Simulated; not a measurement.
# F_i (4-fold void) in YF3 (Pnma), charge 0, part 2 of 2

Wanted: the geometry of F_i (4-fold void) at charge 0 in YF3 (Pnma), and the states that it brings. We take a cell of 64 host atoms with 1 F put in.

Plane-wave PAW DFT, PBEsol; relaxation and single points of a defect supercell.

So far: The starting structure; Geometry, PBEsol.

## Step 2: Geometry, PBEsol (continued)

Level of this step: plane-wave PAW DFT, PBEsol; relaxation of all atoms of a defect supercell.

The steps of the relaxation:

```tsv
step	energy less that of the first step (eV)	largest force component (eV/Å)
1	0.0000	6.6351
2	-3.3854	1.8117
3	-3.9980	0.4787
4	-3.9265	0.8668
5	-4.0654	0.1789
6	-4.0772	0.2153
7	-4.0984	0.2505
8	-4.1345	0.2603
9	-4.1718	0.3274
10	-4.2588	0.1872
11	-4.2178	0.5399
12	-4.2758	0.1204
13	-4.2829	0.0535
14	-4.2944	0.0898
15	-4.3114	0.3752
16	-4.3295	0.6483
17	-4.4524	0.1802
18	-4.4681	0.1963
19	-4.4648	0.2555
20	-4.4731	0.0378
21	-4.4733	0.0164
```

Relaxation steps 4, 11, 19 were tried and not accepted.

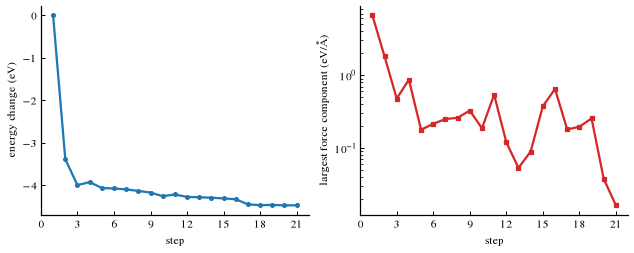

Energy and largest force along the relaxation.

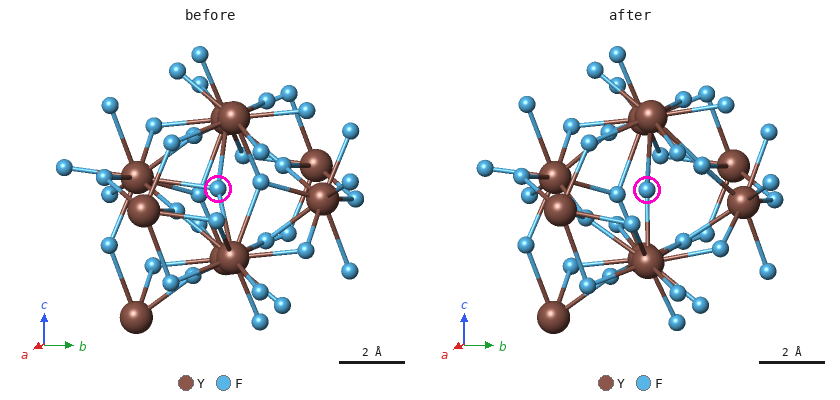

Before and after: the atoms that start within 5 Å of the centre. F65, which moves most, is ringed if it is among them.

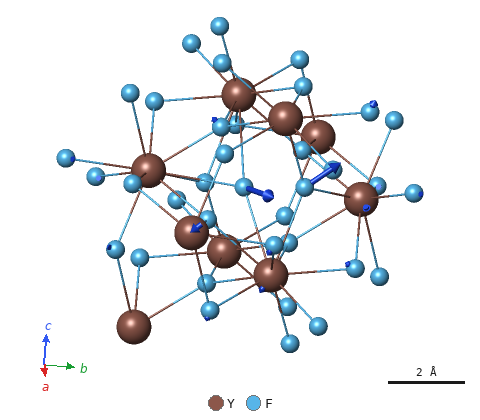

Displacements in the relaxation from the typed sites near the centre, exaggerated, the mean shift taken out; the longest in the cell stands for 1.20 Å.

The atoms that moved most (Å, from the sites as typed, ahead of the random displacement, the mean shift of all atoms taken out):

```tsv
atom	dx	dy	dz	length
F65	0.256	1.165	0.122	1.199
F19	-0.627	0.351	0.533	0.895
F43	0.239	-0.122	-0.217	0.345
F15	0.010	0.088	0.193	0.212
Y33	-0.120	-0.031	-0.118	0.171
Y37	0.091	-0.018	-0.143	0.171
F9	0.061	-0.092	0.097	0.146
F60	0.096	0.007	-0.095	0.135
```

The largest force component ends at 0.0164 eV/Å, within the tolerance of 0.02 eV/Å. The energy fell by 4.47 eV, counted from the randomly displaced start.

Neighbours of F65 at the end:

```tsv
atom	distance (Å)
F19	1.879
F43	2.082
Y37	2.263
F9	2.392
Y5	2.407
F60	2.474
F63	2.607
F24	2.893
```

## Step 3: Single point

The relaxed structure is kept and the sampling changed to a 2×2×2 shifted mesh. This run also reports how far each state near the gap is spread, and the spin density at the nuclei.

The sampling is now a 2×2×2 shifted mesh.

File q0_M1.point/input.yaml:

```yaml
crystal:
  checkpoint: "../q0_M1.relax.run"
  host: checkpoint
basis:
  ecutwfc: 420
  xc_grid: 2
hamiltonian:
  xc: pbesol
kpoints:
  mp_grid: { grid: [2, 2, 2], shift: [0.5, 0.5, 0.5] }
magnetization:
  spin_polarized: true
  initial_magnetization: 1
  spin_locking: { lock_magnetization: hard }
scf:
  occupations: { method: fermi_dirac, width: 0.01 }
  max_iter: 60
output:
  forces: true
  eigenvalues: true
  charged_corrections:
    epsilon: [2.82, 2.74, 2.68]
    static_epsilon: [10.04, 9.91, 15.72]
    defect_position: [0.287349, 0.217469, 0.00173]
  eigenstates: { localisation: true }
  populations: true
  efg: {}
checkpoint:
  read: "../q0_M1.relax.run"
  write: "../q0_M1.point.run"
  compress: false
  write_wavefunctions: false
  write_every: 100000
```

Command:

```bash
$ dft run input.yaml --threads 4 --pin off --max-ram 7536MiB --backend cpu --events-out ev --progress --plain --runs-dir out
```

Numbers of over 12 decimals in the logs are rounded to 6 here.

Log:

```text
[...]
crystal.checkpoint: the structure is that of <dir>, a `relax` run, at its step 21: its result, under pbesol at a charge of 0 e; 65 atoms read, 0 with a starting moment; crystal.structure_sha256 for this input is
Y: output.efg is read without spin–orbit coupling, which moves field gradients at and beside such atoms by some per cent and up to a factor of two; PAW files take it under magnetization.noncollinear and magnetization.spin_orbit
[...]
Crystal: 65 atoms, lattice volume = 756.720 Å³
Basis set: ecut = 420 eV, 14795 PW (Γ), exchange–correlation on 128×128×120 points (8 copies of the dense FFT grid, shifted against one another)
Bands: 325, of which v1, the nominal top of the filled ones, is band 260 counted from 1 (259 counted from 0)
Symmetry: 1 space group operations
[...]
k-points: 4 of 8 (time reversal used)
[...]
Stability of the state it starts from, as read at its close in the collinear treatment: not read negative (Ritz values of 1 − χ₀K, real part plus size of imaginary part, from 0.96 to 1.1, by its mixing steps under no symmetry); [...]
Starting moments: Σ|m| = 1 μB on 65 of 65 sites; this step starts from the density that it was given
[...]
iter 1 solved again at ethr=7.76e-8 eV; its pass at ethr=3.10e-3 eV (dr2=4.03e-4 eV) is discarded
[...]
SCF iter   7: F=-100070.286388 eV  HF=-100070.286388 eV  |F-HF|=1.22e-9  |Δ(HF+E_count)|=   2.88e-8  Δρ=5.39e-7 (↑5.39e-7 ↓4.49e-7)  dr2=4.29e-9  dr2_m=3.86e-10  M=1.000 μB ∫|m|=1.107 μB  ethr=1.93e-11  ⟨swp⟩=1.5  Hψ=7184  notcnv=0
SCF 1 converged in 7 iterations: F = -100070.286388 eV  dr2 = 4.29e-9
[...]
SCF converged after 7 iterations
[...]
Magnetization: 1.0000 μB (260.0000 up, 259.0000 down)
Absolute magnetization: 1.1084 μB (∫|ρ↑−ρ↓|, with the PAW one-centre terms)
[...]
Per-site moments (μB) at R_I (Å): [(-0.000130421, 0.924926), (-1.4983346576491168e-5, 0.916089), (-6.16357719845507e-6, 0.935208), [... 62 left out ...]
Free energy (F): -100070.286388 eV
[...]
Internal energy: -100070.286388 eV  (E = F + TS)
E sigma→0 (E₀):  -100070.286388 eV
Fermi energy:    6.675429 (↑ 9.845682, ↓ 6.541673) eV
[...]
--- Forces (eV/Å), atoms counted from 1 ---
  atom   1  Y      0.00181460    -0.00918509     0.00228512
  atom   2  Y      0.00034732     0.00124660     0.00018285
  [... 4 atoms left out ...]
  atom   7  Y     -0.00389954    -0.00391449     0.00494314
  [... 1 atom left out ...]
  atom   9  F      0.00124340     0.00533300    -0.00565622
  [... 9 atoms left out ...]
  atom  19  F     -0.01923636     0.01681224     0.01952211
  [... 9 atoms left out ...]
  atom  29  F      0.00015249     0.00233038    -0.00232298
  [... 7 atoms left out ...]
  atom  37  Y     -0.00527905     0.00068580    -0.00193661
  [... 3 atoms left out ...]
  atom  41  F      0.00147758     0.00318869     0.00149486
  [... 1 atom left out ...]
  atom  43  F     -0.00671243    -0.01152640    -0.00255866
  [... 9 atoms left out ...]
  atom  53  F      0.00140274    -0.00002121    -0.00154284
  [... 9 atoms left out ...]
  atom  63  F      0.00105303     0.00212924     0.00438450
  [... 1 atom left out ...]
  atom  65  F      0.02255447    -0.01506262    -0.01767082
  max |Σ_I F_I| component: 2.04e-5 eV/Å
--- PAW observables at the nuclei: V_zz in 10²¹ V/m², potentials from the cell's mean, atoms counted from 1 ---
  [... 12 lines on atoms farther from the defect left out ...]
  atom   7  Y  V_zz =    +7.064406   η = 0.9424   by run symmetry: allowed
            electrostatic potential = -5714.518261 V   contact ρ = 443144.951177 e/Å³   contact ρ_s (e/Å³): all electrons -0.011777, valence -0.011574
  [... 2 lines on atoms farther from the defect left out ...]
  atom   9  F  V_zz =    -5.390115   η = 0.3418   by run symmetry: allowed
[...]
atom  19  F  V_zz =   +14.596214   η = 0.6123   by run symmetry: allowed
[...]
atom  29  F  V_zz =    -5.351621   η = 0.4856   by run symmetry: allowed
[...]
atom  37  Y  V_zz =    +3.735062   η = 0.8806   by run symmetry: allowed
[...]
atom  41  F  V_zz =    -5.101344   η = 0.3882   by run symmetry: allowed
[...]
atom  43  F  V_zz =    -3.455725   η = 0.4203   by run symmetry: allowed
[...]
atom  53  F  V_zz =    -5.584832   η = 0.4338   by run symmetry: allowed
[...]
atom  63  F  V_zz =    -5.268417   η = 0.3802   by run symmetry: allowed
[...]
atom  65  F  V_zz =   +19.758214   η = 0.4740   by run symmetry: allowed
[...]
--- Band table (eV; the first three rows and the last of 8) ---
[...]
[... further k-points left out ...]
--- Löwdin populations: 65 sites ---
  site symbol       q [e]    m [muB]
     0      Y      9.6300    -0.0007
     1      Y      9.6409    -0.0001
  [... 4 atoms left out ...]
     6      Y      9.6369    -0.0015
  [... 1 atom left out ...]
     8      F      7.4234     0.0013
  [... 9 atoms left out ...]
    18      F      7.2375     0.3668
  [... 9 atoms left out ...]
    28      F      7.4281    -0.0001
  [... 7 atoms left out ...]
    36      Y      9.6504    -0.0074
  [... 3 atoms left out ...]
    40      F      7.4138     0.0001
  [... 1 atom left out ...]
    42      F      7.3594     0.1292
  [... 9 atoms left out ...]
    52      F      7.4476     0.0001
  [... 9 atoms left out ...]
    62      F      7.4337    -0.0004
  [... 1 atom left out ...]
    64      F      7.2175     0.4639
  spilling = 0.002663 (of n_electrons = 519.000000)
```

The job ended after 1.8 min (4 threads of AMD EPYC 7R13 (Zen 3), shared host; peak memory 4.9 GiB).

In the SCF lines HF is the Harris–Foulkes energy and dr2 the Hartree energy of the density residual, in eV; the loop may stop once dr2 is under the threshold and the program's other checks hold. Hψ counts applications of the Hamiltonian.

Under PBEsol at a 2×2×2 shifted mesh the largest force component on this structure is 0.02 eV/Å.

States next to the filling edge at the first k-point, on the run's own zero (eigenstates.tsv). The participation number counts the atoms that a state is spread over, of 65; bands count from 0.

```tsv
spin	band	energy (eV)	occupation	participation	largest share on	share
down	253	5.574	1.00	32.5	F63	0.08
down	254	5.599	1.00	21.9	F23	0.09
down	255	5.612	1.00	18.0	F21	0.15
down	256	5.638	1.00	23.8	F22	0.12
down	257	5.662	1.00	16.5	F60	0.15
down	258	5.796	1.00	7.1	F15	0.26
down	259	7.283	0.00	3.0	F65	0.44
down	260	13.666	0.00	17.9	Y38	0.14
down	261	13.706	0.00	21.5	Y34	0.13
down	262	13.748	0.00	25.3	Y36	0.11
down	263	13.777	0.00	29.3	Y35	0.09
up	254	5.582	1.00	20.6	F31	0.12
up	255	5.594	1.00	28.9	F23	0.08
up	256	5.618	1.00	22.9	F21	0.11
up	257	5.630	1.00	24.2	F22	0.11
up	258	5.691	1.00	9.2	F49	0.22
up	259	6.008	1.00	4.9	F65	0.29
up	260	13.665	0.00	18.0	Y38	0.14
up	261	13.704	0.00	21.3	Y34	0.13
up	262	13.745	0.00	24.5	Y36	0.11
up	263	13.774	0.00	28.9	Y35	0.09
up	264	13.826	0.00	29.6	Y1	0.07
```

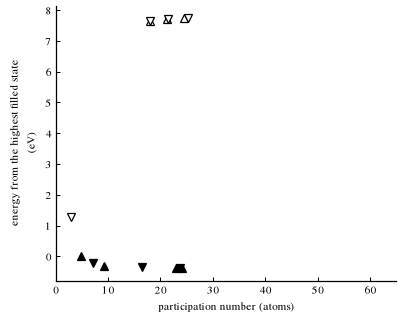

States next to the filling edge at the first k-point: energy against spread. Filled marks are occupied, open marks empty; triangles up and down are the spins.

Under PBEsol at the first k-point of a 2×2×2 shifted mesh, the highest filled state is spin up, spread over 5 of 65 atoms, and the lowest empty one, 1.28 eV above it, is spin down, spread over 3 of 65 atoms.

Valence electrons by atom (Löwdin), nearest atoms first, with the excess over far atoms of the same element, which can also hold differences between inequivalent host sites (the log counts sites from 0):

```tsv
atom	distance from the centre (Å)	electrons	excess
F65	1.20	7.218	-0.208
F53	1.80	7.448	0.023
F9	1.94	7.423	-0.002
F43	2.09	7.359	-0.066
F63	2.27	7.434	0.009
F19	2.53	7.238	-0.187
Y7	2.60	9.637	0.004
F29	2.67	7.428	0.003
```

The largest moments in the atoms' spheres: F65 0.44, F19 0.35, F43 0.13, F15 0.04, F13 0.01, F49 0.01 μB.

Isotropic hyperfine couplings from the contact spin densities (Fermi contact term with core polarisation, no dipolar part), the largest:

```tsv
atom	isotope	distance from the centre (Å)	contact spin density (e/Å³)	A (MHz)
F19	19F	2.53	0.396	246.9
F65	19F	1.20	0.268	166.8
F43	19F	2.09	0.223	139.2
F15	19F	4.45	0.0390	24.3
F13	19F	4.69	0.0344	21.4
F49	19F	3.86	0.0103	6.4
F60	19F	3.52	-0.00985	-6.1
F9	19F	1.94	-0.00929	-5.8
F63	19F	2.27	-0.00659	-4.1
F47	19F	3.60	-0.00581	-3.6
```

From the caveats of place-levels on the PBEsol run of this state at a 2×2×2 shifted mesh, each cut to its opening words:

- charge 0 (1 μB): its alignment with the host at atomic sites is doubtful: the mean over the far sites moves by -0.0528 eV from their farther parts to their nearer, more than [...]
- charge 0 (1 μB): its displacements don't fall off away from the defect: farther atoms stand 0.027 Å off the host's places

## Step 4: Results

```yaml
charge: 0
total_moment: 1.00 μB, locked in the input
energy_gained_in_the_first_finished_relaxation_of_this_state_as_set_up: 4.47 eV, from the start as set up
largest_displacement_from_the_places_given_at_the_start: 1.20 Å
neighbours_of_f65: F 1.88, F 2.08, Y 2.26, F 2.39, Y 2.41, F 2.47 Å
highest_filled_state_at_the_first_k_point: spin up, spread over 5 of 65 atoms
lowest_empty_state_at_the_first_k_point: 1.28 eV above it, spin down, spread over 3 of 65 atoms
largest_moment_in_an_atom_s_sphere: 0.44 μB on F65
largest_contact_hyperfine_coupling: 247 MHz (19F, F19)
```

What this shows: At charge 0 the cell relaxes by 4.47 eV from its start (a figure that depends in part on that start) in its first finished relaxation; after the last one (PBEsol) atoms stand up to 1.20 Å from the places given at the start; at the first k-point the highest filled state is spread over 5 of 65 atoms and the lowest empty one lies 1.28 eV above it. place-levels (PBEsol) holds charge 0 at 1 μB, and puts (+1/0) at -0.02 eV and (0/−1) at 1.38 eV above the valence top, with a gap of 7.89 eV. The energy fell by 4.473 eV from the randomly displaced start; against the sites as typed, F65 ends farthest off, by 1.20 Å, once the mean shift is taken out. F65 ends 1.20 Å from where it was put, so the defect's name tells the start alone. What this leaves open: the images are only 8.7 Å apart; PBEsol makes the gap too small and tends to spread out bound carriers.

[Logs are printed without paths, hosts, clocks, repeated set-up lines and the standing remarks that a program may print on its own settings, such as how far it seeks lower states.]

[Hosts, paths, dates, database ids (printed as entryN), source tags and the programs' standing remarks are cut or masked in the printed files.]

[A defect's name tells the site on which it was built; relaxed atoms can leave that site.]

[For some hosts the program warned that the k-mesh of the response run may be too coarse for force constants and the static dielectric constant; such warnings are not shown here.]
